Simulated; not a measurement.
# As on the O site in CaO: how the atoms around it move

As on the O site in CaO, a crystal with space group Fm3̄m: charge state −1, in a supercell of 54 atoms. The atoms were relaxed with r²SCAN.

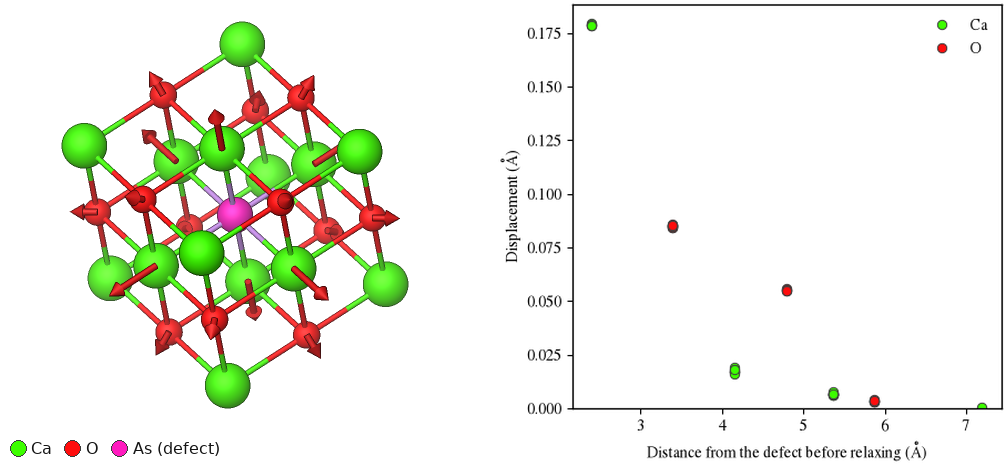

Left: the surroundings of the defect before relaxing, with arrows 8 times as long as the displacements. Right: how far each other atom moves.

The nearest neighbours of the As atom are six Ca. Their distance from it grows from 2.40 to 2.58 Å on average. The largest displacement of another atom is 0.18 Å; beyond 5.1 Å, half the shortest distance between a defect and its periodic image, no atom moves by more than 0.01 Å.

Measured cost: 2.1 min on 4 threads of Arm Neoverse V1, shared host (relaxation of atoms, r2SCAN, Ca27AsO26, 54 atoms, charge -1, k-mesh 1×1×1, cutoff 500 eV).
